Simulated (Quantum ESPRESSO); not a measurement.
# Vibrational spectrum of crystalline NaI

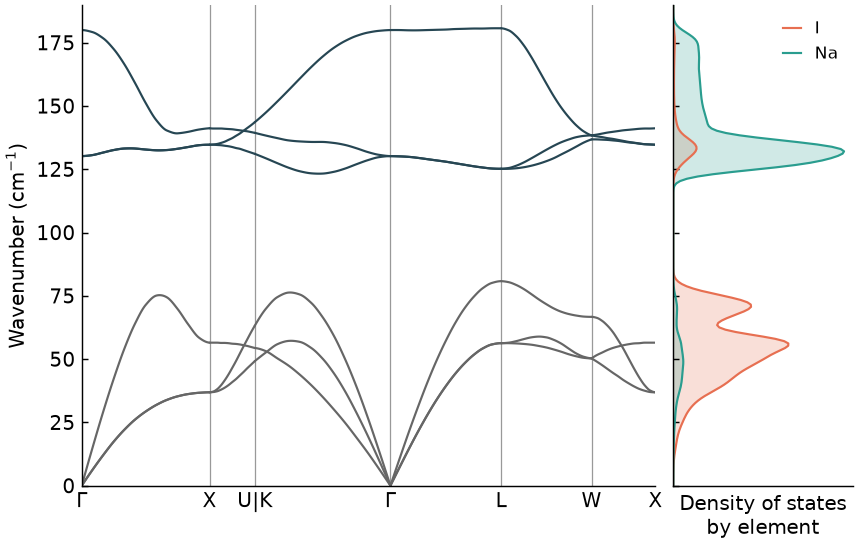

NaI, cubic, space group Fm3̄m (No. 225); a = 6.263 Å. Frequencies computed with LDA in Quantum ESPRESSO by linear response on a 4 × 4 × 4 mesh of wavevectors (a plane-wave cutoff of 1320 eV and 8 × 8 × 8 k-points), at the computed lattice constants. Acoustic and optical branches have colours of their own. The density of states is smoothed a little.

The top of the dispersion is 181 cm⁻¹, reached at L. Between 80.8 and 123 cm⁻¹ there are no modes; this gap parts the acoustic from the optical branches. I has most of the kinetic energy under the gap (about 90 %), Na over it (about 90 %). The slopes of the acoustic branches next to Γ give speeds of sound towards X of 1.4 km/s for the two transverse waves and 3.3 km/s for the longitudinal one. Along Γ–X, for example, the two lowest branches coincide: they are the transverse acoustic pair, which reaches 36.9 cm⁻¹ at X. With these modes the heat capacity at 300 K is 98 % of the Dulong–Petit value.

Measured cost of this study's runs, whether or not they are used above (LDA, NaI, 2 atoms, k-mesh 8×8×8, cutoff 97 Ry), on shared hosts:

| program | run | q-mesh | hardware | wall time |
| --- | --- | --- | --- | --- |
| Quantum ESPRESSO's pw.x | SCF | – | 4 MPI ranks of Intel Xeon at 2.70GHz | 12 s |
| Quantum ESPRESSO's ph.x | phonons by linear response | 4×4×4 | 4 MPI ranks of Intel Xeon at 2.70GHz | 82 min |
| Quantum ESPRESSO's matdyn.x | phonon dispersion | 4×4×4 | 1 thread of Intel Xeon at 2.70GHz | 0.77 s |

Each time is that of one step. Some steps read the files of earlier runs, which need not all be listed here.

[This study's Quantum ESPRESSO runs used version 7.5.]
